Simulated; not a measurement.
**Single-point calculation of TiO$_{2}$**

The run: single-point calculation of TiO$_{2}$ (slab, 15 atoms in the cell). Method and program: DFT, PBEsol, plane waves, PAW, Ueff = 6 eV on Ti d, no spin polarisation.

The structure derives from an entry of the Crystallography Open Database. Figures and captions count atoms from 1; the log counts them from 0 in places.

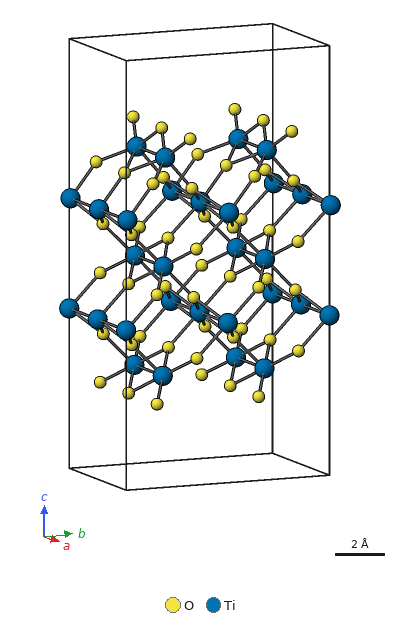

The input geometry (ball-and-stick view of the 2 × 2 repeat of the cell, with the vacuum cut short, seen slightly off an axis). An atom can appear more than once, as a periodic image. Near neighbours in the periodic cell (some may lie outside the picture): O has 2 Ti at 1.83 to 1.94 Å; Ti has 5 O at 1.83 to 2.05 Å and 2 Ti at 2.94 Å; O has 3 Ti at 1.83 to 2.05 Å; Ti has 6 O at 1.85 to 2.05 Å and 2 Ti at 2.94 Å.

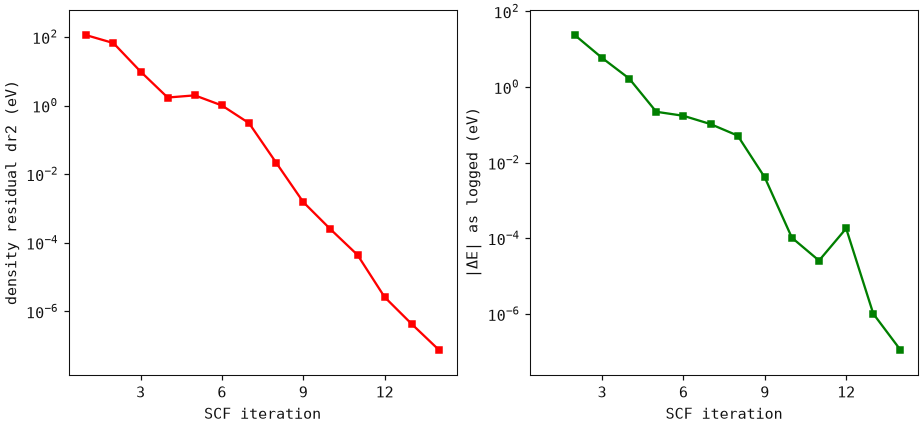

Convergence of the self-consistent field: density residual dr2 and size of the energy change against the SCF iteration. The residual falls almost steadily, with no more than small rises.

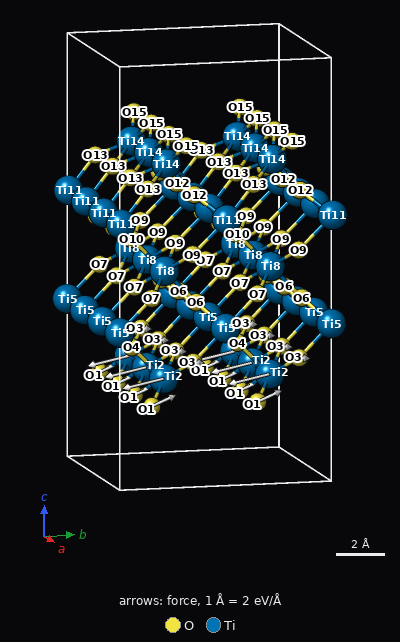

Forces on the atoms as white arrows (ball-and-stick view of the 3 × 2 repeat of the cell, with the vacuum cut short, seen slightly off an axis; atoms are numbered from 1 in the order of the input); the smallest are left out. The largest act on Ti2 (3.75 eV/Å); O1 (2.36 eV/Å). The geometry is not a stationary point of this energy.

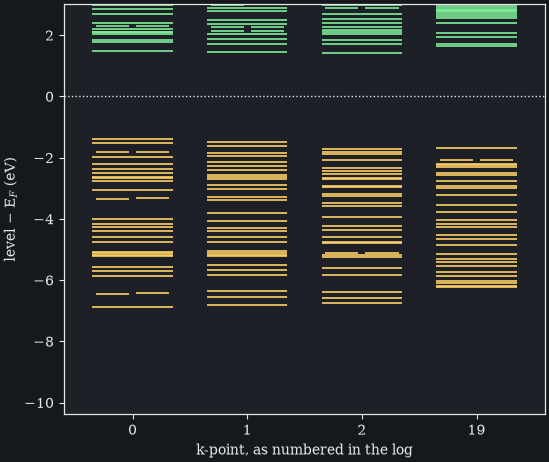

Kohn–Sham levels near the Fermi level (dotted) at the few k-points that the log prints; levels within 0.02 eV of each other stand side by side. Among these points the highest filled and lowest empty levels are 2.79 eV apart; the gap on the full mesh, 2.77 eV, has an edge at a point that isn't printed.

The input that produced these results follows, with the program's output.

## Input file
```yaml
crystal:
  lattice:
    - [2.9389940179, 0.0, 0.0]
    - [0.0, 4.5912476121, 0.0]
    - [0.0, 0.0, 27.978235525]
  atoms:
    - { symbol: O, position: [0.0, 0.3044387438, 0.303807579] }
    - { symbol: Ti, position: [0.5, 0.5, 0.3358993151] }
    - { symbol: O, position: [0.0, 0.6955612562, 0.3679910512] }
    - { symbol: O, position: [0.5, 0.1955612562, 0.3858579215] }
    - { symbol: Ti, position: [0.0, 0.0, 0.4179496575] }
    - { symbol: O, position: [0.5, 0.8044387438, 0.4500413936] }
    - { symbol: O, position: [0.0, 0.3044387438, 0.4679082639] }
    - { symbol: Ti, position: [0.5, 0.5060505807, 0.4999095833] }
    - { symbol: O, position: [0.0, 0.6909100233, 0.5321431059] }
    - { symbol: O, position: [0.5, 0.1918222588, 0.5510034066] }
    - { symbol: Ti, position: [0.0, 0.0125300627, 0.5830818374] }
    - { symbol: O, position: [0.5, 0.7865488742, 0.6139700719] }
    - { symbol: O, position: [0.0, 0.2645517766, 0.6348573702] }
    - { symbol: Ti, position: [0.5, 0.523289116, 0.6630728336] }
    - { symbol: O, position: [0.0, 0.6295820726, 0.6982106286] }
basis:
  ecutwfc: 420
kpoints:
  mp_grid: { grid: [9, 6, 1] }
hamiltonian:
  xc: pbesol
  hubbard: { sites: [{ species: Ti, l: d, u_eff: 6.0 }], double_counting: fll }
scf:
  occupations: { method: gaussian, width: 0.05 }
  lower_state_search: light
output:
  forces: true
  eigenvalues: true
efield:
  axis: 3
  dipole_correction: true
  ramp_width: 0.04
```

Launch command:
```bash
dft run input.yaml --threads 2 --pin off --max-ram 5120MiB --backend cpu --events-out ev --progress --plain --runs-dir out
```

## Log
```
O: projections on atomic orbitals take those of the free atom [He] 2s2 2p4, of charge +0.00 (hamiltonian.pseudopotentials.projection_atoms); the dataset's partial waves leave at most 1.9e-8 of an orbital's norm unspanned inside its sphere
Ti: projections on atomic orbitals take those of the free atom [Ne] 3s2 3p6 3d2 4s2, of charge +0.00 (hamiltonian.pseudopotentials.projection_atoms); the dataset's partial waves leave at most 4.1e-7 of an orbital's norm unspanned inside its sphere
Engine: dft, x86_64-unknown-linux-gnu
Pseudopotentials: kind: paw
Pseudopotential: O, paw, valence charge 6, recommended cutoff 420 eV (normal), O.paw
Pseudopotential: Ti, paw, valence charge 12, recommended cutoff 420 eV (normal), Ti.paw
Functional definition: PBEsol
  exchange = pbesol_x
  correlation = pbesol_c
Crystal: 15 atoms, lattice volume = 377.528 Å³
Basis set: ecut = 420 eV, 7343 PW (Γ), exchange–correlation on 40×64×384 points (8 copies of the dense FFT grid, shifted against one another)
Bands: 75, of which v1, the nominal top of the filled ones, is band 60 counted from 1 (59 counted from 0)
Symmetry: 2 space group operations
Space group: Pm (ITA 6), of the structure as read, at distance tolerance 7.2e-5 Å
k-points: 20 of 54 (time reversal used)
Non-local potential: O, projectors of the file, l = 0: 2, l = 1: 2, l = 2: 1
Non-local potential: Ti, projectors of the file, l = 0: 3, l = 1: 2, l = 2: 3, l = 3: 1
PAW form: soft (Blöchl's): semilocal exchange-correlation on the pseudo side does not see the compensation charge
PAW frozen core: O, regenerated for the run's functional, and the local potential with it (the file was generated under x = pbe(κ = 0.804, μ = 0.2195149727645171), c = pbe(β = 0.06672455060314922))
PAW frozen core: Ti, regenerated for the run's functional, and the local potential with it (the file was generated under x = pbe(κ = 0.804, μ = 0.2195149727645171), c = pbe(β = 0.06672455060314922))
PAW one-centre angular grid: O, 110 points (default); XC on 64 Gauss nodes
PAW one-centre angular grid: Ti, 590 points (default); XC on 64 Gauss nodes
Initial density: superposition of atomic densities (neutral atoms: chi_scale 0, normalization atom)
Initial wavefunctions: pseudopotential atomic-orbital guess
Functional: x = pbesol(κ = 0.804, μ = 0.12345679012345678), c = pbesol(β = 0.046)
SCF iter   1: F=—  HF=-18003.313031 eV  |F-HF|=—  |Δ(HF+E_count)|=         —  Δρ=1.67e-1  dr2=1.13e2  ethr=3.10e-3  p=-0.000 e·Å  D=-1.88e-7 V/Å  ΔV_dip=0.00 eV  dr2_dipole=9.38e-3  V_vac-E_F(+/−)=8.40/8.40 eV  ⟨swp⟩=7.2  Hψ=6578  notcnv=0
efield: sawtooth ramp at fractional position 0.9810 (placed from the atoms, in the widest stretch of the axis that holds none; the zero of the levels goes with the place), width 0.0400; the density the first Hamiltonian is built on has a dipole p = -0.000 e·Å; the dipole correction subtracts the counter field D = -1.88e-7 V/Å, which shifts the + side's vacuum level by +0.00 eV against the − side's; the planar-averaged density in the ramp window peaks in size at 3.1e-6 e/Å³
preconditioner: auto → Resta (q_TF=auto, 2.254 Å⁻¹)  ε∞=2.0  [insulator: Δε(μ)=7.340 eV  Ē_g=20.425 eV  σ=0.050 eV  W_gap=1.00  n_scr=64 (ndim 8)  ℏωp=20.0 eV  f_vac=0.530  D(μ)=0.00/eV (n_scr^D=0)  ε∞_Penn≈2.0  vacuum switching on, ρ_ref=3.0e-2 e/Å³]
SCF iter   2: F=—  HF=-17979.850789 eV  |F-HF|=—  |Δ(HF+E_count)|=    2.35e1  Δρ=1.36e-1  dr2=6.66e1  ethr=3.10e-3  p=-0.052 e·Å  D=-2.51e-2 V/Å  ΔV_dip=0.70 eV  dr2_dipole=1.41e-3  V_vac-E_F(+/−)=8.18/7.48 eV  ⟨swp⟩=7.2  Hψ=5004  notcnv=0  defer=151
SCF iter   3: F=—  HF=-17973.948105 eV  |F-HF|=—  |Δ(HF+E_count)|=    5.90e0  Δρ=4.50e-2  dr2=9.85e0  ethr=3.10e-3  p=-0.060 e·Å  D=-2.89e-2 V/Å  ΔV_dip=0.81 eV  dr2_dipole=5.48e-3  V_vac-E_F(+/−)=5.94/5.13 eV  ⟨swp⟩=4.3  Hψ=4150  notcnv=0  defer=175
SCF iter   4: F=—  HF=-17972.264571 eV  |F-HF|=—  |Δ(HF+E_count)|=    1.68e0  Δρ=2.13e-2  dr2=1.72e0  ethr=3.10e-3  p=-0.037 e·Å  D=-1.76e-2 V/Å  ΔV_dip=0.49 eV  dr2_dipole=1.67e-3  V_vac-E_F(+/−)=6.35/5.86 eV  ⟨swp⟩=2.8  Hψ=2522  notcnv=0  defer=166
SCF iter   5: F=—  HF=-17972.486219 eV  |F-HF|=—  |Δ(HF+E_count)|=   2.22e-1  Δρ=1.93e-2  dr2=1.99e0  ethr=1.44e-3  p=0.018 e·Å  D=8.51e-3 V/Å  ΔV_dip=-0.24 eV  dr2_dipole=4.71e-3  V_vac-E_F(+/−)=6.71/6.94 eV  ⟨swp⟩=5.5  Hψ=3176  notcnv=0  defer=168
SCF iter   6: F=—  HF=-17972.312126 eV  |F-HF|=—  |Δ(HF+E_count)|=   1.74e-1  Δρ=1.33e-2  dr2=1.01e0  ethr=1.44e-3  p=-0.003 e·Å  D=-1.61e-3 V/Å  ΔV_dip=0.05 eV  dr2_dipole=1.24e-4  V_vac-E_F(+/−)=6.64/6.59 eV  ⟨swp⟩=2.3  Hψ=1913  notcnv=0  defer=161
SCF iter   7: F=—  HF=-17972.206743 eV  |F-HF|=—  |Δ(HF+E_count)|=   1.05e-1  Δρ=7.53e-3  dr2=3.08e-1  ethr=8.42e-4  p=0.001 e·Å  D=5.16e-4 V/Å  ΔV_dip=-0.01 eV  dr2_dipole=3.09e-3  V_vac-E_F(+/−)=6.29/6.30 eV  ⟨swp⟩=3.1  Hψ=1962  notcnv=0  defer=160
SCF iter   8: F=—  HF=-17972.154667 eV  |F-HF|=—  |Δ(HF+E_count)|=   5.21e-2  Δρ=2.00e-3  dr2=2.17e-2  ethr=2.57e-4  p=-0.018 e·Å  D=-8.42e-3 V/Å  ΔV_dip=0.24 eV  dr2_dipole=2.49e-4  V_vac-E_F(+/−)=6.27/6.03 eV  ⟨swp⟩=2.2  Hψ=2303  notcnv=0  defer=161
SCF iter   9: F=—  HF=-17972.150589 eV  |F-HF|=—  |Δ(HF+E_count)|=   4.08e-3  Δρ=5.03e-4  dr2=1.54e-3  ethr=1.81e-5  p=-0.012 e·Å  D=-5.86e-3 V/Å  ΔV_dip=0.16 eV  dr2_dipole=1.65e-5  V_vac-E_F(+/−)=6.17/6.01 eV  ⟨swp⟩=3.4  Hψ=2500  notcnv=0  defer=160
SCF iter  10: F=—  HF=-17972.150485 eV  |F-HF|=—  |Δ(HF+E_count)|=   1.04e-4  Δρ=2.44e-4  dr2=2.50e-4  ethr=1.28e-6  p=-0.013 e·Å  D=-6.23e-3 V/Å  ΔV_dip=0.17 eV  dr2_dipole=1.51e-6  V_vac-E_F(+/−)=6.15/5.98 eV  ⟨swp⟩=2.2  Hψ=2280  notcnv=0  defer=160
SCF iter  11: F=—  HF=-17972.150459 eV  |F-HF|=—  |Δ(HF+E_count)|=   2.59e-5  Δρ=1.00e-4  dr2=4.43e-5  ethr=2.08e-7  p=-0.012 e·Å  D=-5.85e-3 V/Å  ΔV_dip=0.16 eV  dr2_dipole=1.54e-6  V_vac-E_F(+/−)=6.14/5.98 eV  ⟨swp⟩=2.5  Hψ=2153  notcnv=0  defer=160
SCF iter  12: F=—  HF=-17972.150643 eV  |F-HF|=—  |Δ(HF+E_count)|=   1.83e-4  Δρ=2.73e-5  dr2=2.61e-6  ethr=3.69e-8  p=-0.013 e·Å  D=-5.99e-3 V/Å  ΔV_dip=0.17 eV  dr2_dipole=4.33e-8  V_vac-E_F(+/−)=6.15/5.98 eV  ⟨swp⟩=2.0  Hψ=2144  notcnv=0  defer=160
SCF iter  13: F=—  HF=-17972.150644 eV  |F-HF|=—  |Δ(HF+E_count)|=   1.02e-6  Δρ=1.13e-5  dr2=4.28e-7  ethr=2.17e-9  p=-0.013 e·Å  D=-6.03e-3 V/Å  ΔV_dip=0.17 eV  dr2_dipole=8.97e-13  V_vac-E_F(+/−)=6.15/5.98 eV  ⟨swp⟩=2.0  Hψ=2260  notcnv=0  defer=160
SCF iter  14: F=-17972.150644 eV  HF=-17972.150644 eV  |F-HF|=2.50e-8  |Δ(HF+E_count)|=   1.13e-7  Δρ=5.17e-6  dr2=7.57e-8  ethr=8.33e-11  p=-0.013 e·Å  D=-6.04e-3 V/Å  ΔV_dip=0.17 eV  dr2_dipole=1.69e-10  V_vac-E_F(+/−)=6.15/5.98 eV  ⟨swp⟩=16.2  Hψ=9047  notcnv=0
SCF 1 converged in 14 iterations: F = -17972.150644 eV  dr2 = 7.57e-8
  greatest PAW one-centre occupation: 0.999 electrons in one spin orbital (limit 2), on the Ti atom at site 4 (counted from 0), in its partial waves of l = 0
SCF converged after 14 iterations
Free energy (F): -17972.150644 eV
Harris-Foulkes:  -17972.150644 eV  (|F-HF|=2.50e-8)
Internal energy: -17972.150644 eV  (E = F + TS)
E sigma→0 (E₀):  -17972.150644 eV
Fermi energy:    0.929370 eV
Dipole field:    D = -0.006026 V/Å  (p = -0.012573 e·Å, saw-weighted, corrected)
Work function:   Φ+ = 6.1461 eV   Φ− = 5.9775 eV
Levels:          The Fermi level and band energies are counted from a zero that moves with the ramp; work functions are not
--- Per-component energies (eV) ---
  E_band       = -2143.964778
  E_kinetic    = 3108.239658
  E_local      = -163543.789871  (includes V_loc(G=0)·N_el)
  E_nonlocal   = 492.835894
  E_hartree    = 80255.990318
  E_xc         = -1217.574866
  E_vxc        = -1549.522962  (∫ρ·V_xc dr)
  E_hubbard    = 23.457515  (on-site DFT+U / exact-exchange correction)
  E_vhub       = 16.333962  (the Hubbard potential's part of the band-sum identity)
  E_paw        = -6617.625248  (= ΣΔE_a)
  E_vpaw       = -1180.038579  (= ΣTr[D̂ρ^β])
  E_aug_tail   = 0.025312  (compensation charges beyond the density's cutoff)
  E_efield     = 0.000038  (sawtooth field / dipole correction)
  E_vefield    = -0.014658  (∫n·V_field dr)
  E_ewald      = 69525.240805
  E_core_change = 1.049801  (= ΣΔE_core)
  E_smearing   = -0.000000  (= −TS)
  E_closure    = -0.000000  (closes the sum)
  Σ components = -17972.150644   (vs F -17972.150644, Δ=0.00e0)
--- Forces (eV/Å), atoms counted from 1 ---
  atom   1  O      0.00000000     2.17743044     0.89988433
  atom   2  Ti     0.00000000    -3.67122805    -0.74937461
  atom   3  O      0.00000000     1.03483834    -0.13050489
  atom   4  O      0.00000000     0.36198876    -0.26115988
  atom   5  Ti     0.00000000     0.21176668    -0.01245443
  atom   6  O      0.00000000     0.04151300    -0.05563712
  atom   7  O      0.00000000    -0.08245727     0.01888505
  atom   8  Ti     0.00000000    -0.19141220     0.01736155
  atom   9  O      0.00000000     0.13894732     0.11135103
  atom  10  O      0.00000000     0.20184165    -0.16770315
  atom  11  Ti     0.00000000    -0.50199385    -0.15770768
  atom  12  O      0.00000000     0.34764312    -0.37453085
  atom  13  O      0.00000000     0.30622006     0.35697060
  atom  14  Ti     0.00000000    -0.52088786     0.26648614
  atom  15  O      0.00000000     0.14578627     0.23810834
  max |Σ_I F_I| component: 2.56e-5 eV/Å
--- Band table (eV; the first three rows and the last of 20) ---
  k-point 0: bands = ["-58.4902", "-58.4324", "-58.4084", "-58.2726", "-57.8947", "-34.8410", "-34.7795", "-34.7781", "-34.7162", "-34.7131", "-34.6883", "-34.6566", "-34.6548", "-34.5956", "-34.5619", "-34.5045", "-34.3707", "-34.2824", "-34.2098", "-33.9678", "-18.5440", "-18.1952", "-17.6130", "-17.2452", "-17.1842", "-16.8740", "-16.7895", "-16.6430", "-16.1249", "-15.6392", "-5.9601", "-5.5136", "-5.4970", "-4.9244", "-4.7624", "-4.6579", "-4.2682", "-4.2464", "-4.1923", "-4.1609", "-3.8174", "-3.6576", "-3.4706", "-3.3336", "-3.2500", "-3.0586", "-2.4150", "-2.3977", "-2.1133", "-1.8314", "-1.7357", "-1.7135", "-1.5636", "-1.4437", "-1.2727", "-1.0412", "-0.8969", "-0.8868", "-0.5970", "-0.4536", "2.4034", "2.7081", "2.7748", "2.9619", "3.0204", "3.0439", "3.1347", "3.2243", "3.2441", "3.3215", "3.6263", "3.7716", "3.9282", "3.9563", "4.2059"]
  k-point 1: bands = ["-58.4893", "-58.4316", "-58.4078", "-58.2722", "-57.8943", "-34.8427", "-34.7816", "-34.7791", "-34.7163", "-34.7125", "-34.6871", "-34.6560", "-34.6545", "-34.5952", "-34.5625", "-34.5042", "-34.3706", "-34.2824", "-34.2097", "-33.9678", "-18.4557", "-18.1433", "-17.6185", "-17.2805", "-17.2017", "-16.9119", "-16.8137", "-16.6654", "-16.1314", "-15.6421", "-5.8973", "-5.6331", "-5.4269", "-4.8995", "-4.7239", "-4.5796", "-4.2801", "-4.2492", "-4.1695", "-4.1262", "-3.8208", "-3.6608", "-3.4669", "-3.3546", "-3.1368", "-2.8862", "-2.4458", "-2.3571", "-2.0845", "-1.9699", "-1.7774", "-1.7145", "-1.6393", "-1.4605", "-1.3561", "-1.2221", "-1.0167", "-0.9242", "-0.6791", "-0.5743", "2.3862", "2.6531", "2.7943", "2.9606", "3.0573", "3.0654", "3.1841", "3.1919", "3.2948", "3.4195", "3.7322", "3.8203", "3.9140", "3.9332", "4.2047"]
  k-point 2: bands = ["-58.4874", "-58.4300", "-58.4066", "-58.2714", "-57.8934", "-34.8462", "-34.7859", "-34.7813", "-34.7161", "-34.7121", "-34.6847", "-34.6551", "-34.6540", "-34.5942", "-34.5637", "-34.5037", "-34.3703", "-34.2824", "-34.2096", "-33.9679", "-18.2147", "-18.0152", "-17.6579", "-17.4002", "-17.3099", "-16.9561", "-16.8520", "-16.6913", "-16.1457", "-15.6487", "-5.8338", "-5.6621", "-5.4741", "-4.9011", "-4.6888", "-4.3017", "-4.2584", "-4.1850", "-4.1757", "-3.8623", "-3.8272", "-3.6663", "-3.4346", "-3.3174", "-3.0242", "-2.6638", "-2.5645", "-2.3236", "-2.2597", "-2.0182", "-1.9804", "-1.7677", "-1.7320", "-1.6157", "-1.5188", "-1.4039", "-1.1616", "-0.9637", "-0.8968", "-0.7831", "2.3373", "2.6383", "2.7591", "2.9632", "3.0459", "3.0890", "3.2010", "3.3203", "3.4449", "3.6317", "3.8175", "3.8177", "3.9183", "4.0400", "4.1384"]
  k-point 19: bands = ["-58.4474", "-58.3894", "-58.3670", "-58.2304", "-57.8495", "-35.0923", "-35.0317", "-35.0066", "-34.7391", "-34.7192", "-34.6850", "-34.6835", "-34.6757", "-34.6600", "-34.6475", "-34.6319", "-34.4436", "-34.4153", "-34.3342", "-34.1187", "-17.3919", "-17.2797", "-17.2037", "-17.0817", "-17.0304", "-16.9195", "-16.8257", "-16.6787", "-16.1060", "-15.5384", "-5.2895", "-5.2606", "-5.1758", "-5.1068", "-4.9227", "-4.8073", "-4.5994", "-4.4916", "-4.3783", "-4.2226", "-3.9284", "-3.7270", "-3.5994", "-3.3378", "-3.2303", "-3.0939", "-2.8574", "-2.6212", "-2.2931", "-2.0610", "-2.0079", "-1.8169", "-1.6268", "-1.5837", "-1.3640", "-1.3127", "-1.2717", "-1.1495", "-1.1420", "-0.7458", "2.5712", "2.6305", "2.8678", "2.9999", "3.3424", "3.4827", "3.5663", "3.6357", "3.6875", "3.7137", "3.7546", "3.7910", "3.8641", "3.9310", "4.0023"]
Occupation matrices written to [file]
```

## Key numbers

```csv
quantity,value
outcome,converged
electrons treated,120
free energy,−17972.1506 eV
Fermi energy,0.929 eV
gap on the k-point mesh,2.77 eV
largest force (length of the vector),3.747 eV/Å
hardware,"2 threads of Intel Xeon (Granite Rapids), 32 GiB of memory available, shared host"
wall time,25 s (CPU time 49 s)
peak memory,1.1 GiB
```

Settings chosen away from the usual ones: scf.lower_state_search set to light; hamiltonian.hubbard set to {"sites": [{"species": "Ti", "l": "d", "u_eff": 6.0}], "double_counting": "fll"}.
